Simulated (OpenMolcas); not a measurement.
# Au²⁺ among point charges: CASSCF and CASPT2 levels and susceptibility

Aim: the splitting of the states of Au²⁺ in the field of 6 point charges, its lowest levels with spin-orbit coupling and its magnetic susceptibility.

The numbers are computed with OpenMolcas 26.06 (state-averaged CASSCF and CASPT2, spin-orbit coupling by RASSI with atomic mean-field integrals), except any that are marked as measured or tabulated.

## Step 1: The system

```
Species                           : Au²⁺ (gold, Z = 79, 77 electrons)
Basis                             : ANO-RCC-VDZP [7s6p4d2f], 59 functions
Scalar Hamiltonian                : DKH2, point nucleus
Inactive shells                   : 1s 2s 2p 3s 3p 3d 4s 4p 4d 4f 5s 5p
Active space                      : 9 electrons in 5 orbitals (5d)
Some configurations of this space : 5d9
Orbitals                          : optimised for each spin and parity, averaged over all roots
```

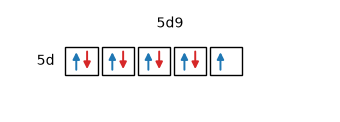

Occupation of the outer shells (arrows by Hund's rule).

The ion sits among 6 point charges of -1.7 e arranged as a tetragonal octahedron (D4h), 2.32 Å from the ion, with the axial distance 2.111 Å.

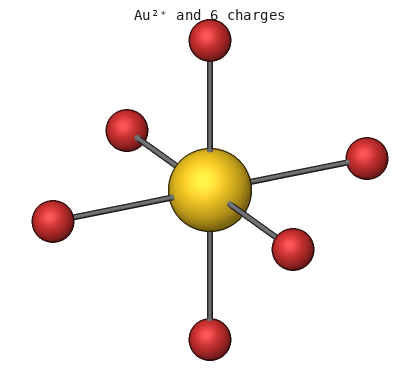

The ion and the point charges (red).

The work runs as a chain of OpenMolcas steps in one folder; each step below is one input file. Labels, J, g values, rates, χT and fits are worked out afterwards by a script from the matrices that RASSI stores. The input lists half of the charges; inversion (Group=XYZ) makes the rest.

## Step 2: GATEWAY and SEWARD: basis and integrals

Input file a.inp:

```
&GATEWAY
Coord
1

Au 0.0 0.0 0.0
Basis=ANO-RCC-VDZP
Group=XYZ
NoMove
AngMom=0.0 0.0 0.0
AMFI
XField
3 Angstrom 0
2.320000 0.000000 0.000000 -1.700000
0.000000 2.320000 0.000000 -1.700000
0.000000 0.000000 2.111200 -1.700000
&SEWARD
```

Output:

```text
Basis set label: AU.ANO-RCC...7S6P4D2F.

      Electronic valence basis set:
      ------------------
      Associated Effective Charge  79.000000 au
      Associated Actual Charge     79.000000 au
      Nuclear Model: Point charge

      Shell  nPrim  nBasis  Cartesian Spherical Contaminant
         s      24       7        X
         p      21       6        X
         d      15       4                 X
         f      11       2                 X
                  Relativistic Douglas-Kroll-Hess integrals:
                    - DKH order of Hamiltonian: 2
                    - DKH order of Properties : 0
                  Atomic mean-field integrals
```

## Step 3: CASSCF: doublets of even parity, 5 roots

Input file a.inp:

```
&RASSCF
FileOrb=start.orb
Symmetry=1
Spin=2
nActEl=9 0 0
Inactive=15 19
Ras2=5 0
CIRoot=5 5 1
SDav=5
CIMx=300
Iter=120 100
PrWF=0.3
OrbListing=Nothing
MaxOrb=0
>>> COPY $Project.JobIph JOB001
```

start.orb holds the contracted functions of the basis, ordered by shell, or the orbitals of the step before.

Output (excerpt; [...] marks lines left out):

```text
[...]
      Number of active orbitals                  5
[...]
      Spin quantum number                      0.5
[...]
      Active orbitals                            5   0
[...]
      Number of CSFs                             5
      Number of root(s) required                 5
[...]
      Convergence after 11 iterations
[...]
      Natural orbitals and occupation numbers for root  1
      sym 1:   2.000000   2.000000   1.000000   2.000000   2.000000
      Natural orbitals and occupation numbers for root  2
      sym 1:   2.000000   2.000000   2.000000   2.000000   1.000000
      Natural orbitals and occupation numbers for root  3
      sym 1:   2.000000   2.000000   2.000000   1.000000   2.000000
::    RASSCF root number  1 Total energy: -18997.48132141
::    RASSCF root number  2 Total energy: -18997.46430183
::    RASSCF root number  3 Total energy: -18997.44907959
::    RASSCF root number  4 Total energy: -18997.44907959
::    RASSCF root number  5 Total energy: -18997.44065882
```

## Step 4: RASSI: spin-orbit coupling between the states

Input file a.inp:

```
&RASSI
NrOfJobIphs=1 5
1 2 3 4 5
IphNames
JOB001
EJob
SpinOrbit
DIPRint=1.0
SOCoupling=1000.0
Subsets=2
Property=9
'ANGMOM' 1 'ANGMOM' 2 'ANGMOM' 3 'MLTPL  1' 1 'MLTPL  1' 2 'MLTPL  1' 3
'AMFI' 1 'AMFI' 2 'AMFI' 3
SOProperty=3
'ANGMOM' 1 'ANGMOM' 2 'ANGMOM' 3
```

Output (excerpt; [...] marks lines left out):

```text
SPIN-FREE ENERGIES:
  (Shifted by EMIN (a.u.) =     -18997.4813214134)
 SF State       Relative EMIN(au)   Rel lowest level(eV)    D:o, cm**(-1)      L_eff
     1             0.0000000000        0.0000000000              0.0000         2.0
     2             0.0170195874        0.4631265658           3735.3677         2.0
     3             0.0322418275        0.8773448209           7076.2632         2.0
     4             0.0322418275        0.8773448209           7076.2632         2.0
     5             0.0406625897        1.1064854334           8924.4069         2.0
     Dipole printing threshold changed to   1.00000000E+00
Eigenvalues of complex Hamiltonian:
   -----------------------------------
  (Shifted by EMIN (a.u.) =     -18997.4813214134)
 SO State       Relative EMIN(au)   Rel lowest level(eV)    D:o, cm**(-1)     J-value
     1            -0.0154162415        0.0000000000              0.0000         2.4
     2            -0.0154162415        0.0000000000              0.0000         2.4
     3            -0.0010724963        0.3903131903           3148.0882         1.5
     4            -0.0010724963        0.3903131903           3148.0882         1.5
     5             0.0116175222        0.7356261861           5933.2253         1.8
     6             0.0116175222        0.7356261861           5933.2253         1.8
     7             0.0594897505        2.0382958814          16439.9650         1.5
     8             0.0594897505        2.0382958814          16439.9650         1.5
     9             0.0675472970        2.2575528914          18208.3920         0.8
    10             0.0675472970        2.2575528914          18208.3920         0.8
Weights of the five most important spin-orbit-free states for each spin-orbit state.
[...]
```

Time for these steps: 1.2 s (1 thread, shared host).

Spin-free states, with their symmetry labels:

```csv
state,degeneracy,E (cm-1),free-ion L (%)
2A1,1,0,D (100)
2B1,1,3735,D (100)
2E,2,7076,D (100)
2B2,1,8924,D (100)
```

With spin-orbit coupling:

```json
{"E (cm-1)": "0.0", "Degeneracy": "2", "Label": "E1/2", "2S+1": "2", "g": "1.59 3.56 3.56"}
{"E (cm-1)": "3148", "Degeneracy": "2", "Label": "E3/2", "2S+1": "2", "g": "2.64 2.64 3.04"}
{"E (cm-1)": "5933", "Degeneracy": "2", "Label": "E3/2", "2S+1": "2", "g": "0.85 2.36 2.36"}
{"E (cm-1)": "16440", "Degeneracy": "2", "Label": "E1/2", "2S+1": "2", "g": "0.41 1.56 1.56"}
{"E (cm-1)": "18208", "Degeneracy": "2", "Label": "E3/2", "2S+1": "2", "g": "0.28 0.28 2.19"}
```

Principal g values are given for doublets only; a zero marks a field direction without first-order Zeeman splitting.

Powder χT (cm³ K/mol): 0.87 at 2 K, 0.87 at 5 K, 0.87 at 10 K, 0.88 at 20 K, 0.88 at 50 K, 0.89 at 100 K, 0.90 at 150 K, 0.91 at 200 K, 0.92 at 250 K, 0.93 at 300 K.

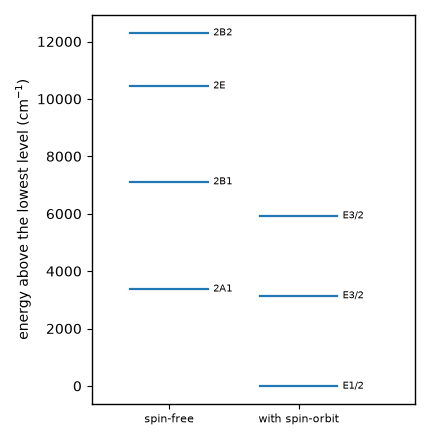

The states in the field without (left) and with (right) spin-orbit coupling.

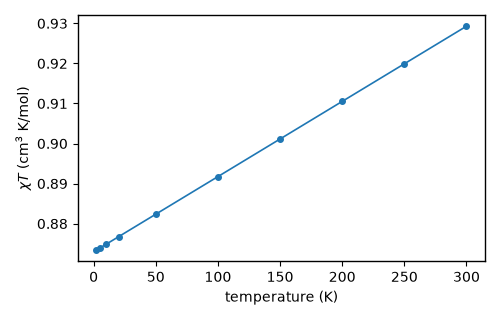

χT against temperature.

Orbitals of the lowest block (energies include the constant potential of the surroundings):

```csv
shell,space,energy (hartree),mean occupation,⟨r²⟩ (bohr²)
1s,inactive,-2974.3532,2.000,0.000362
2s,inactive,-529.4685,2.000,0.00591
2p,inactive,-459.9823,6.000,0.00497
3s,inactive,-126.2735,2.000,0.0385
3p,inactive,-105.6434,6.000,0.0394
3d,inactive,-82.4293,10.000,0.0330
4s,inactive,-27.5021,2.000,0.187
4p,inactive,-20.5798,6.000,0.212
4d,inactive,-11.8668,10.000,0.242
4f,inactive,-2.2067,14.000,0.297
5s,inactive,-3.0928,2.000,0.997
5p,inactive,-1.1571,6.000,1.31
5d,RAS2,,9.000,2.69
```

## Step 5: CASPT2: IPEA 0.25, imaginary shift 0.1 (closed shells correlated: 5s 5p)

Input file a.inp:

```
>>> COPY JOB001 $Project.JobIph
&CASPT2
Multistate=5 1 2 3 4 5
NoMult
Frozen=14 16
IPEA=0.25
Imaginary=0.1
MaxIter=60
WThr=0.0 0.3 0.05
PrWF=0.5
NoMix
```

Output:

```text
Orbital specifications:
      -----------------------

      Symmetry species                           1   2
                                                ag  au
      Frozen orbitals                           14  16
      Inactive orbitals                          1   3
      Active orbitals                            5   0
      Secondary orbitals                         7  13
      Deleted orbitals                           0   0
      Number of basis functions                 27  32
Type of calculation                        SS-CASPT2
      Fock operator                              state-specific
      IPEA shift                                 0.25
      Real shift                                 0.00
      Imaginary shift                            0.10
      The input orbitals will be transformed to quasi-canonical
Reference energy:      -18997.4813214134
      E2 (Non-variational):      -0.3054073611
      Shift correction:          -0.0002100946
      E2 (Variational):          -0.3056174557
      Total energy:          -18997.7869388691
      Residual norm:              0.0000000671
      Reference weight:           0.93298
      Contributions to the CASPT2 correlation energy
      Active & Virtual Only:         -0.1927631435
      One Inactive Excited:          -0.0867152626
      Two Inactive Excited:          -0.0259289551
Reference energy:      -18997.4643018260
      E2 (Non-variational):      -0.3048266069
      Shift correction:          -0.0001911056
      E2 (Variational):          -0.3050177126
      Total energy:          -18997.7693195386
      Residual norm:              0.0000001063
      Reference weight:           0.93359
      Contributions to the CASPT2 correlation energy
      Active & Virtual Only:         -0.1919728308
      One Inactive Excited:          -0.0869225944
      Two Inactive Excited:          -0.0259311817
::    CASPT2 Root  1     Total energy: -18997.78693887
::    CASPT2 Root  2     Total energy: -18997.76931954
::    CASPT2 Root  3     Total energy: -18997.75196053
::    CASPT2 Root  4     Total energy: -18997.75196053
::    CASPT2 Root  5     Total energy: -18997.74340943
```

Time for this run: 0.42 s (1 thread, shared host).

SS-CASPT2: lowest energy less the reference's lowest, -0.3056 hartree; reference weights 0.933 to 0.934.

Spin-free states, with their symmetry labels:

```csv
state,degeneracy,E (cm-1),free-ion L (%)
2A1,1,0,D (100)
2B1,1,3867,D (100)
2E,2,7677,D (100)
2B2,1,9554,D (100)
```

With spin-orbit coupling:

```json
{"E (cm-1)": "0", "Degeneracy": "2", "Label": "E1/2", "2S+1": "2", "g": "1.61 3.54 3.54"}
{"E (cm-1)": "3290", "Degeneracy": "2", "Label": "E3/2", "2S+1": "2", "g": "2.61 2.61 3.20"}
{"E (cm-1)": "6410", "Degeneracy": "2", "Label": "E3/2", "2S+1": "2", "g": "1.04 2.31 2.31"}
{"E (cm-1)": "16800", "Degeneracy": "2", "Label": "E1/2", "2S+1": "2", "g": "0.39 1.54 1.54"}
{"E (cm-1)": "18590", "Degeneracy": "2", "Label": "E3/2", "2S+1": "2", "g": "0.30 0.30 2.15"}
```

Powder χT (cm³ K/mol): 0.87 at 2 K, 0.87 at 5 K, 0.87 at 10 K, 0.87 at 20 K, 0.88 at 50 K, 0.88 at 100 K, 0.89 at 150 K, 0.90 at 200 K, 0.91 at 250 K, 0.92 at 300 K.

## Step 6: The methods side by side

A. CASSCF
B. SS-CASPT2, IPEA 0.25, imaginary shift 0.1 (closed shells correlated: 5s 5p)

```csv
method,ground state,first state of that spin (cm-1),first gap with spin-orbit (cm-1),χT at 300 K
A,2A1,2B1 3735,3148.1,0.93
B,2A1,2B1 3867,3293.7,0.92
```

## Step 7: What came out

```
                                            quantity                                                                        value
                                              method  SS-CASPT2, IPEA 0.25, imaginary shift 0.1 (closed shells correlated: 5s 5p)
                              spin-free ground state                                              2A1, 1-fold in its orbital part
first state of the same spin within the active space                                                             2B1 at 3870 cm⁻¹
                                        lowest level                                            2-fold E1/2, g = 1.61, 3.54, 3.54
                                          next level                                                                  3293.7 cm⁻¹
                                         χT at 300 K                                                               0.92 cm³ K/mol
                           effective moment at 300 K                                                                      2.71 μB
```

Cost by method:

```csv
method,time of its own steps,time with the reference
A. CASSCF,1.2 s,1.2 s
"B. SS-CASPT2, IPEA 0.25, imaginary shift 0.1, +5s 5p",0.42 s,1.6 s
```

Times are of one thread on a shared host.

In words: The spin-free ground state (2A1) comes to 100 % from free-ion D terms and keeps the highest spin of the shell. χT at 300 K is 0.92, against 0.38 cm³ K/mol for the spin alone, so orbital moment adds to it. The field of point charges can differ much from that of real complexes. This is an electrostatic model: the charges have no orbitals.

Timing: of two timed runs behind this, the shorter took 0.42 s of wall time and the longer 1.2 s, on one thread (processor not recorded).
